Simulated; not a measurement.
**Single-point calculation, with input and output: C$_{3}$H$_{3}$AuO**

System: C$_{3}$H$_{3}$AuO (Au(CO)(vinyl)), multiplicity 3.
Method: UKS PBE-D4/def2-TZVP.

The geometry comes from this level: B3LYP-D4/def2-SVP.

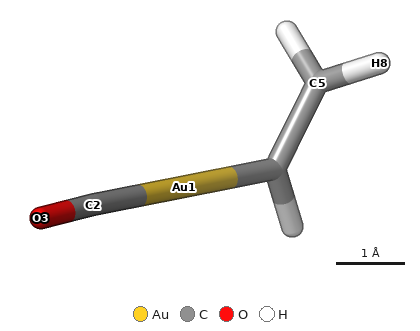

Figure 1. The structure (stick view, seen at a tilt; atoms are numbered from 1 in the order of the input). Sticks mark near contacts.

Input file:
```yaml
crystal:
  periodic: [false, false, false]
  atoms:
    - {symbol: Au, position_ang: [-0.130370, -0.398567, 1.057082]}
    - {symbol: C, position_ang: [0.063267, -0.411049, 3.033344]}
    - {symbol: O, position_ang: [0.138600, -0.457467, 4.166186]}
    - {symbol: C, position_ang: [-0.342887, -0.381438, -0.947469]}
    - {symbol: C, position_ang: [0.234062, 0.658033, -1.764462]}
    - {symbol: H, position_ang: [-0.919481, -1.190826, -1.427792]}
    - {symbol: H, position_ang: [-0.305095, 1.592179, -1.971762]}
    - {symbol: H, position_ang: [1.261883, 0.589137, -2.145127]}
basis:
  gaussian: {orbitals: def2-TZVP, initial_orbitals: start.molden}
magnetization: {spin_polarized: true, initial_magnetization: 2}
hamiltonian: {xc: pbe, dispersion: d4}
scf: {omitted_lower_state_checks: [starts]}
output: {orbitals: {seedname: orbitals}}
```

Run as:
```bash
dft run in.yaml --threads 4 --pin off --events-out ev --progress --plain --max-ram 3916MiB
```

What the program printed:
```
Functional definition: PBE
  name "PBE"
  cite "Perdew, Burke & Ernzerhof, Phys. Rev. Lett. 77, 3865 (1996) doi:10.1103/PhysRevLett.77.3865"
  parent pbe
  parameter kappa = 0.804
  parameter beta = 0.06672455060314922
  exchange = pbe_x(kappa = kappa, mu = beta*pi^2/3)
  correlation = pbe_c(beta = beta)
these checks for a lower state are left out or cut short: starts
1181 factors; their error is unknown
mean field evaluation 1: about -8894.7419 eV, gradient 6.8e0 eV
mean field evaluation 2: about -8894.9035 eV, gradient 2.4e-1 eV
mean field evaluation 4: about -8894.8813 eV, gradient 5.9e-3 eV
mean field -8894.88130585 eV, -326.8808588229 hartree, gradient 8.6e-5 eV, S^2 2.005882; 0 other end points of the search recorded, 0 dependent functions left out
reference -8894.88135236 eV, -326.8808605320 hartree; 25, 23 occupied and 157, 159 virtual orbitals, 1181 factors
Total energy: -8895.04754963 eV, -326.8869681690 hartree
Checks for a lower state left out: starts
```

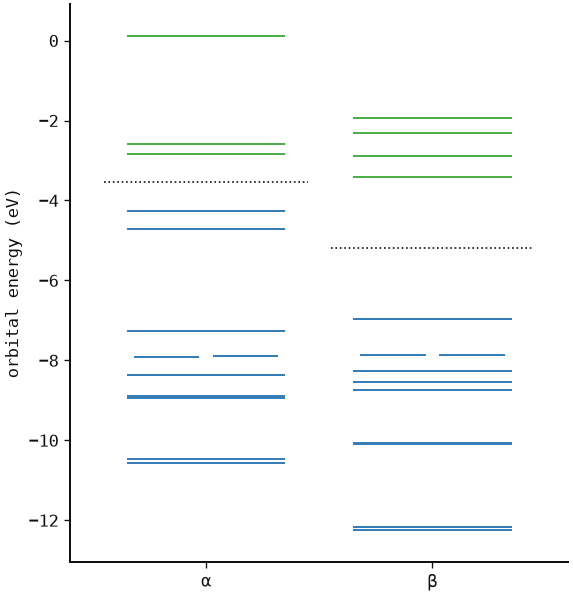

Figure 2. Orbital energies near the frontier for α and β spins; the dotted line parts filled from empty levels, and levels within 0.02 eV of each other stand side by side. α: highest filled −4.25 eV, lowest empty −2.84 eV, 1.41 eV apart; β: highest filled −6.97 eV, lowest empty −3.42 eV, 3.55 eV apart.

Summary:

| quantity | value |
| --- | --- |
| outcome | converged |
| total energy | −8895.0475 eV |
| mean-field energy | −8894.8814 eV |
| dispersion energy | −0.1662 eV |
| ⟨S²⟩ | 2.006 |
| SCF solution under orbital rotations | stable |
| HOMO (either spin) | −4.25 eV |
| LUMO (either spin) | −3.42 eV |
| hardware | 4 threads of Arm Neoverse V1, 23 GiB of memory available, shared host |
| wall time | 2.8 s (CPU time 10 s) |
| peak memory | 0.37 GiB |
